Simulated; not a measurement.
**CHAlS (singlet): one geometry, many settings at distance Al2–S3 = 2.174 Å**

What do other methods and options give for CHAlS (singlet) at this geometry, and how long do they take?

The runs use an electronic-structure code, Gaussian basis; the settings change from run to run.

45 further runs of the same task are left out: 4 for a mislabelled method, 37 that didn't finish, 4 set aside as unsound or not needed.

## (1) What is computed

The geometry derives from a PBE0/def2-TZVP stationary point (not a proven minimum). One bond is set to the value named and the two fragments are kept rigid.

4 atoms, charge 0, spin multiplicity 1.

Atoms are counted from 1 here; the program's logs count them from 0.

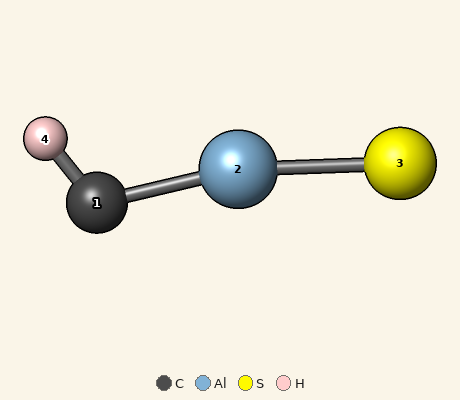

The geometry (carbon dark grey, aluminium light blue, sulfur yellow, hydrogen pink); atoms are numbered from 1 in the order of the file.

## (2) CASSCF(14,9)/STO-3G

in.yaml reads:

```yaml
crystal:
  periodic: [false, false, false]
  atoms:
    - {symbol: C, position_ang: [0.000003, -0.348010, 1.352512]}
    - {symbol: Al, position_ang: [0.000047, -0.058293, -0.574392]}
    - {symbol: S, position_ang: [0.000005, -0.161660, -2.745934]}
    - {symbol: H, position_ang: [-0.000054, 0.567962, 1.967815]}
basis:
  gaussian: {orbitals: STO-3G}
correlation: {active_space: {window: {electrons: 14, orbitals: 9}}}
accuracy: high
```

The run is started by

```
dft run in.yaml --threads 1 --pin off --events-out ev --progress --plain --max-ram 2393MiB
```

The log of the run:

```text
Functional definition: HF
  name "HF"
  cite "Fock, Z. Phys. 61, 126 (1930) doi:10.1007/BF01340294"
  parent pbe
  exchange = exact_x
  correlation = 0
413 factors; integrals over basis functions are off by at most 8.8e-9 eV
mean field evaluation 1: about -18223.4229 eV, gradient 3.1e1 eV
mean field evaluation 2: about -18223.4430 eV, gradient 3.1e1 eV
mean field evaluation 4: about -18229.5992 eV, gradient 6.4e0 eV
mean field evaluation 8: about -18230.0691 eV, gradient 1.9e-1 eV
mean field evaluation 16: about -18230.0653 eV, gradient 2.8e-8 eV
mean field evaluation 32: about -18228.1968 eV, gradient 2.2e0 eV
mean field -18230.06532598 eV, -669.9425439476 hartree, gradient 2.8e-8 eV, S^2 0.000000; 2 other end points of the search recorded, 0 dependent functions left out
reference -18230.06532598 eV, -669.9425439476 hartree; 18, 18 occupied and 6, 6 virtual orbitals, 413 factors
state -18232.07273397 eV, -670.0163148308 hartree
the orbitals are reached from a further start. From the first start the search ends at -18231.61889414 eV, -669.9996365246 hartree
Total energy: -18232.07273397 eV, -670.0163148308 hartree
```

Wall time 5.5 s (1 thread of Arm Neoverse V1, shared host).

From the report: 1,296 determinants; active occupations 2.00, 2.00, 2.00, 2.00, 1.98, 1.82, 1.36, 0.65, 0.19.

## (3) CISD/def2-SVPD

Edit in.yaml of step 2 so:

```diff
@@ -8,4 +8,3 @@
 basis:
-  gaussian: {orbitals: STO-3G}
-correlation: {active_space: {window: {electrons: 14, orbitals: 9}}}
-accuracy: high
+  gaussian: {orbitals: def2-SVPD}
+correlation: {active_space: {ras: {orbitals: [7, 0, 61], electrons: 14, max_holes: 2, max_particles: 2}, fixed_orbitals: true}}
```

Launched as before.

The log of the run:

```text
Functional definition: HF
  name "HF"
  cite "Fock, Z. Phys. 61, 126 (1930) doi:10.1007/BF01340294"
  parent pbe
  exchange = exact_x
  correlation = 0
742 factors; integrals over basis functions are off by at most 6.5e-4 eV
mean field evaluation 1: about -18433.6701 eV, gradient 2.5e1 eV
mean field evaluation 2: about -18433.7222 eV, gradient 2.5e1 eV
mean field evaluation 4: about -18436.7095 eV, gradient 2.9e0 eV
mean field evaluation 8: about -18436.8027 eV, gradient 2.6e-1 eV
mean field evaluation 16: about -18428.4556 eV, gradient 2.4e1 eV
mean field evaluation 32: about -18436.0677 eV, gradient 8.0e0 eV
mean field -18436.80393583 eV, -677.5400477273 hartree, gradient 2.0e-6 eV, S^2 0.000000; 4 other end points of the search recorded, 0 dependent functions left out
reference -18436.80393583 eV, -677.5400477273 hartree; 18, 18 occupied and 61, 61 virtual orbitals, 742 factors
state -18444.79062846 eV, -677.8335532677 hartree
Total energy: -18444.79062846 eV, -677.8335532677 hartree
```

Run time: 11 s. Hardware: 1 thread of Arm Neoverse V1, shared host; peak memory 0.31 GiB.

From the report: 260,044 determinants.

## (4) CASCI(4,4)/STO-3G

Edit in.yaml of step 3 so:

```diff
@@ -8,3 +8,4 @@
 basis:
-  gaussian: {orbitals: def2-SVPD}
-correlation: {active_space: {ras: {orbitals: [7, 0, 61], electrons: 14, max_holes: 2, max_particles: 2}, fixed_orbitals: true}}
+  gaussian: {orbitals: STO-3G}
+correlation: {active_space: {window: {electrons: 4, orbitals: 4}, fixed_orbitals: true, states: [{multiplicity: 1, weights: [0.5, 1]}]}}
+output: {forces: true}
```

Same command.

The log of the run:

```text
Functional definition: HF
  name "HF"
  cite "Fock, Z. Phys. 61, 126 (1930) doi:10.1007/BF01340294"
  parent pbe
  exchange = exact_x
  correlation = 0
403 factors; integrals over basis functions are off by at most 4.2e-8 eV
mean field evaluation 1: about -18223.4285 eV, gradient 3.1e1 eV
mean field evaluation 2: about -18223.4419 eV, gradient 3.1e1 eV
mean field evaluation 4: about -18229.5967 eV, gradient 6.4e0 eV
mean field evaluation 8: about -18230.0674 eV, gradient 1.9e-1 eV
mean field evaluation 16: about -18227.5150 eV, gradient 4.6e0 eV
mean field evaluation 32: about -18230.0688 eV, gradient 3.2e-1 eV
mean field -18230.06532596 eV, -669.9425439470 hartree, gradient 2.8e-6 eV, S^2 0.000000; 2 other end points of the search recorded, 0 dependent functions left out
reference -18230.06532596 eV, -669.9425439470 hartree; 18, 18 occupied and 6, 6 virtual orbitals, 403 factors
state -18230.22484725 eV, -669.9484062462 hartree
state -18226.59789096 eV, -669.8151180610 hartree
the calculation of the forces begins
Total energy: -18227.80687639 eV, -669.8595474560 hartree
Atom 0 at     0.000003    -0.348010     1.352512 Å, force    -0.000253    -0.671036    -5.087027 eV/Å
Atom 1 at     0.000047    -0.058293    -0.574392 Å, force     0.001096     0.013640     0.235263 eV/Å
Atom 2 at     0.000005    -0.161660    -2.745934 Å, force    -0.000567    -0.059977     5.278500 eV/Å
Atom 3 at    -0.000054     0.567962     1.967815 Å, force    -0.000275     0.717373    -0.426736 eV/Å
Dipole moment:    -0.000194     0.191818    -0.018537 e Å
```

Run time: 0.39 s. Hardware: 1 thread of Arm Neoverse V1, shared host.

From the report: 36 determinants; active occupations (of the averaged states) 1.99, 1.32, 0.68, 0.02.

## (5) CCSD(T)/6-31G*

Edit in.yaml of step 4 so:

```diff
@@ -8,4 +8,5 @@
 basis:
-  gaussian: {orbitals: STO-3G}
-correlation: {active_space: {window: {electrons: 4, orbitals: 4}, fixed_orbitals: true, states: [{multiplicity: 1, weights: [0.5, 1]}]}}
-output: {forces: true}
+  gaussian: {orbitals: "6-31G*"}
+magnetization: {spin_polarized: false}
+hamiltonian: {xc: {name: B3LYP}}
+correlation: {method: ccsd_t, electrons: outside_noble_gas}
```

Same command.

The log of the run:

```text
Functional definition: B3LYP
  name "B3LYP"
  cite "Stephens, Devlin, Chabalowski & Frisch, J. Phys. Chem. 98, 11623 (1994) doi:10.1021/j100096a001"
  cite "Becke, Phys. Rev. A 38, 3098 (1988) doi:10.1103/PhysRevA.38.3098"
  cite "Lee, Yang & Parr, Phys. Rev. B 37, 785 (1988) doi:10.1103/PhysRevB.37.785"
  cite "Vosko, Wilk & Nusair, Can. J. Phys. 58, 1200 (1980) doi:10.1139/p80-159"
  parameter a0 = 0.2
  parameter ax = 0.72
  parameter ac = 0.81
  exchange = (1 - a0 - ax)*slater_x + ax*b88_x + a0*exact_x
  correlation = (1 - ac)*vwn_rpa_c + ac*lyp_c
505 factors; integrals over basis functions are off by at most 9.7e-4 eV
mean field evaluation 1: about -18477.4954 eV, gradient 3.2e1 eV
mean field evaluation 2: about -18477.5563 eV, gradient 3.2e1 eV
mean field evaluation 4: about -18477.2038 eV, gradient 3.3e1 eV
mean field evaluation 8: about -18481.5824 eV, gradient 3.1e-1 eV
mean field evaluation 16: about -18481.5846 eV, gradient 6.1e-4 eV
mean field evaluation 32: about -18481.5570 eV, gradient 2.0e0 eV
mean field evaluation 64: about -18481.5844 eV, gradient 1.3e-1 eV
mean field -18481.58458341 eV, -679.1857061724 hartree, gradient 3.2e-6 eV, S^2 0.000000; 3 other end points of the search recorded, 0 dependent functions left out; unrestricted orbitals would lower it
unrestricted determinant -18442.85799940 eV, -677.7625304597 hartree, S^2 0.9440
11 core orbitals not correlated: weight in the atoms' cores, before any rotation towards them, 1.000 or more for the frozen orbitals, at most 0.000 for the correlated occupied ones
reference -18440.88550873 eV, -677.6900427646 hartree; 7, 7 occupied and 37, 37 virtual orbitals, 505 factors
second order -8.57432237 eV of doubles, -0.58819513 eV of singles
cycle   1  -8.10756641 eV  change     1.0e0 eV  update   3.2e-1
cycle   2  -8.89443943 eV  change   -7.9e-1 eV  update   3.0e-1
cycle   3  -9.05260293 eV  change   -1.6e-1 eV  update   3.1e-2
cycle   4  -9.11640485 eV  change   -6.4e-2 eV  update   1.8e-2
cycle   5  -9.11975260 eV  change   -3.3e-3 eV  update   9.1e-3
cycle   6  -9.12723871 eV  change   -7.5e-3 eV  update   6.0e-3
cycle   7  -9.12917876 eV  change   -1.9e-3 eV  update   3.4e-3
cycle   8  -9.13145361 eV  change   -2.3e-3 eV  update   1.9e-3
cycle   9  -9.13267234 eV  change   -1.2e-3 eV  update   9.3e-4
cycle  10  -9.13302717 eV  change   -3.5e-4 eV  update   5.7e-4
cycle  11  -9.13306203 eV  change   -3.5e-5 eV  update   4.1e-4
cycle  12  -9.13367031 eV  change   -6.1e-4 eV  update   2.5e-4
cycle  13  -9.13346292 eV  change    2.1e-4 eV  update   1.2e-4
cycle  14  -9.13367022 eV  change   -2.1e-4 eV  update   1.0e-4
cycle  15  -9.13370603 eV  change   -3.6e-5 eV  update   3.0e-5
cycle  16  -9.13370459 eV  change    1.4e-6 eV  update   1.4e-5
perturbative correction -0.58626027 eV, -0.0215446677 hartree
Total energy: -18450.60547359 eV, -678.0472448850 hartree
```

Wall time 3.9 s (1 thread of Arm Neoverse V1, shared host).

From the report: correlation -9.7200 eV; T1 0.024; largest double amplitude 0.09. The orbitals are Kohn-Sham ones, so correlation energy and T1 don't compare with those on Hartree-Fock orbitals.

## (6) CCSD(T) on UHF/6-31G

Edit in.yaml of step 5 so:

```diff
@@ -8,5 +8,4 @@
 basis:
-  gaussian: {orbitals: "6-31G*"}
-magnetization: {spin_polarized: false}
-hamiltonian: {xc: {name: B3LYP}}
-correlation: {method: ccsd_t, electrons: outside_noble_gas}
+  gaussian: {orbitals: 6-31G, point_charges: [{charge: 0.50, position_ang: [4.349, 0.254, -0.260]}]}
+magnetization: {spin_polarized: true, initial_magnetization: 0}
+correlation: {method: ccsd_t, electrons: all}
```

Launched as before.

The log of the run:

```text
Functional definition: HF
  name "HF"
  cite "Fock, Z. Phys. 61, 126 (1930) doi:10.1007/BF01340294"
  parent pbe
  exchange = exact_x
  correlation = 0
437 factors; integrals over basis functions are off by at most 2.8e-4 eV
mean field evaluation 1: about -18437.0497 eV, gradient 1.8e1 eV
mean field evaluation 2: about -18437.0522 eV, gradient 1.8e1 eV
mean field evaluation 4: about -18440.2562 eV, gradient 1.9e0 eV
mean field evaluation 8: about -18440.3493 eV, gradient 6.3e-3 eV
mean field evaluation 16: about -18441.2423 eV, gradient 1.5e0 eV
mean field evaluation 32: about -18440.3484 eV, gradient 8.4e-2 eV
mean field evaluation 64: about -18440.7534 eV, gradient 3.3e0 eV
mean field evaluation 96: about -18441.1025 eV, gradient 2.3e-2 eV
mean field evaluation 128: about -18440.8454 eV, gradient 1.8e0 eV
mean field evaluation 160: about -18440.2986 eV, gradient 5.8e-1 eV
mean field evaluation 192: about -18440.3924 eV, gradient 1.5e-4 eV
mean field evaluation 224: about -18441.3137 eV, gradient 5.2e-3 eV
mean field evaluation 256: about -18441.1025 eV, gradient 9.2e-5 eV
mean field evaluation 288: about -18440.8850 eV, gradient 6.7e-1 eV
mean field evaluation 320: about -18438.1540 eV, gradient 4.4e0 eV
mean field evaluation 352: about -18439.8880 eV, gradient 2.3e0 eV
mean field evaluation 384: about -18438.9307 eV, gradient 9.4e-2 eV
mean field evaluation 416: about -18438.9458 eV, gradient 8.3e-2 eV
mean field evaluation 448: about -18439.8203 eV, gradient 3.8e0 eV
mean field evaluation 480: about -18438.3068 eV, gradient 2.8e0 eV
mean field evaluation 512: about -18440.2104 eV, gradient 2.6e0 eV
mean field evaluation 544: about -18441.1516 eV, gradient 4.7e-2 eV
mean field -18441.31375310 eV, -677.7057804551 hartree, gradient 3.0e-6 eV, S^2 0.978136; 19 other end points of the search recorded, 0 dependent functions left out
determinant -18441.31375310 eV, -677.7057804551 hartree, with singles and doubles -18446.25485210 eV, -677.8873624942 hartree
determinant -18441.15952829 eV, -677.7001127978 hartree, with singles and doubles -18446.17862634 eV, -677.8845612490 hartree
determinant -18441.10253992 eV, -677.6980185138 hartree, with singles and doubles -18445.30738656 eV, -677.8525437775 hartree
determinant -18440.97087951 eV, -677.6931800831 hartree, with singles and doubles -18445.28994909 eV, -677.8519029625 hartree
determinant -18440.46080218 eV, -677.6744350870 hartree, with singles and doubles -18445.71616808 eV, -677.8675662216 hartree
determinant -18440.39242983 eV, -677.6719224493 hartree, with singles and doubles -18445.35612644 eV, -677.8543349354 hartree
determinant -18439.17584190 eV, -677.6272136674 hartree, with singles and doubles -18443.09903523 eV, -677.7713883632 hartree
determinant -18441.31375310 eV, -677.7057804551 hartree, with singles and doubles -18446.44667112 eV, -677.8944117130 hartree
determinant -18441.15952829 eV, -677.7001127978 hartree, with singles and doubles -18446.39899544 eV, -677.8926596642 hartree
determinant -18440.46080218 eV, -677.6744350870 hartree, with singles and doubles -18446.24038396 eV, -677.8868307998 hartree
determinant -18440.34929038 eV, -677.6703371036 hartree, with singles and doubles -18445.66472593 eV, -677.8656757571 hartree
reference -18441.31375310 eV, -677.7057804551 hartree; 18, 18 occupied and 19, 19 virtual orbitals, 437 factors
second order -4.12579909 eV of doubles, -0.00000000 eV of singles
cycle   1  -5.13291794 eV  change    8.0e-8 eV  update   4.9e-6
perturbative correction -0.38932759 eV, -0.0143075252 hartree
WARN: the results are in doubt because among natural orbitals full CI differs from the method by +1.041 eV
Total energy: -18446.83599863 eV, -677.9087192353 hartree
In doubt: among natural orbitals full CI differs from the method by +1.041 eV
```

It took 29 s on 1 thread of Arm Neoverse V1, shared host.

From the report: ⟨S²⟩ of the determinant 0.978 (pure singlet: 0.00); correlation -5.5222 eV; T1 0.037; largest double amplitude 0.17. The determinant is far from a pure spin state, so its energy mixes those of several spin states (harmless only where they are near-degenerate, as at dissociation). Mind the lines of doubt at the end of the log.

## (7) The runs in one table

 † marks a result that the program doubts.

| level | correlated | functions | energy (eV) | time |
| --- | --- | --- | --- | --- |
| CASSCF(14,9)/STO-3G |  | 24 | -18232.0727 | 5.5 s |
| CISD/def2-SVPD | valence | 79 | -18444.7906 | 11 s |
| CASCI(4,4)/STO-3G (mean of several states) |  | 24 | -18227.8069 | 0.39 s |
| CCSD(T)/6-31G* (on B3LYP orbitals) | outside noble gas | 55 | -18450.6055 | 3.9 s |
| CCSD(T) on UHF/6-31G (beside a point charge) † | all | 37 | -18446.8360 | 29 s |

## (8) Summary of results

| quantity | value |
| --- | --- |
| runs | 5 |
| quickest | CASCI(4,4)/STO-3G (mean of several states), 0.39 s |
| slowest | CCSD(T) on UHF/6-31G (beside a point charge) †, 29 s |

In words: Total energies in different bases, with other cores or another treatment of relativity can't be set against each other. CCSD(T) on UHF/6-31G (beside a point charge) † took 73 times as long as CASCI(4,4)/STO-3G (mean of several states); the jobs differ in more than the method.
